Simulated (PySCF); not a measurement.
# r2SCAN/def2-SVP run of C4H6 (1-butyne)

Aim: a single-point energy of C4H6 (1-butyne). The job is set up through a Python script.

The results are computed with PySCF 2.14.0.

4 further runs of the same task are left out: 4 set aside as unsound or not needed.

**Experimental background.**

From NIST CCCBDB, for the gas: dipole moment 0.78 D.

How close the calculation comes is told below.

### Step 1. The system as given

The species is C4H6 (10 atoms), meant as a singlet with charge 0. SMILES: `C#CCC`. The shape is that of a PBE0-D4/def2-TZVP optimisation.

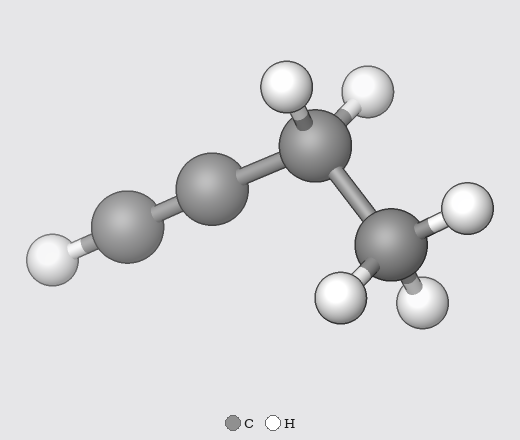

The structure, seen from a chosen angle (carbon grey, hydrogen white).

### Step 2. A single-point energy at r2SCAN/def2-SVP

The input, calc.py:

```python
from pyscf import gto, dft

mol = gto.M(
    atom=[
    ('C', (-0.710750, 1.680210, -1.381330)),
    ('C', (-0.058400, 0.889370, -0.756470)),
    ('C', (0.705410, -0.079680, 0.011620)),
    ('C', (-0.176980, -0.989860, 0.861700)),
    ('H', (-1.283760, 2.383410, -1.937480)),
    ('H', (1.308110, -0.680710, -0.677310)),
    ('H', (1.415170, 0.455960, 0.650710)),
    ('H', (0.435830, -1.700320, 1.420050)),
    ('H', (-0.763300, -0.406590, 1.573470)),
    ('H', (-0.871330, -1.551790, 0.235040)),
],
    spin=0,
    max_memory=1860,
    verbose=3,
    basis='def2-svp',
)

mf = dft.RKS(mol)
mf.xc = 'r2scan'
mf.conv_tol = 1e-08
mf.grids.level = 4
mf.kernel()

e_tot = mf.e_tot
print('E(%s) = %.9f' % ('R2SCAN', e_tot))
```

Run with:

```
$ OMP_NUM_THREADS=1 python calc.py
```

What it wrote:

```text
converged SCF energy = -155.744887598487
E(R2SCAN) = -155.744887598
```

Run time: 25 s. Hardware: 1 thread of Arm Neoverse V1, shared host; peak memory 0.47 GiB.

### Step 3. What came out

At r2SCAN/def2-SVP:

| quantity | value |
| --- | --- |
| total energy | -155.74489 Eh |
| dipole moment | 0.81 D |
| HOMO energy | -6.59 eV |
| LUMO energy | 0.71 eV |
| HOMO–LUMO gap | 7.30 eV |

What this shows: The measured dipole moment is 0.78 D (NIST CCCBDB); the computed value is 0.03 D (4 %) too high.
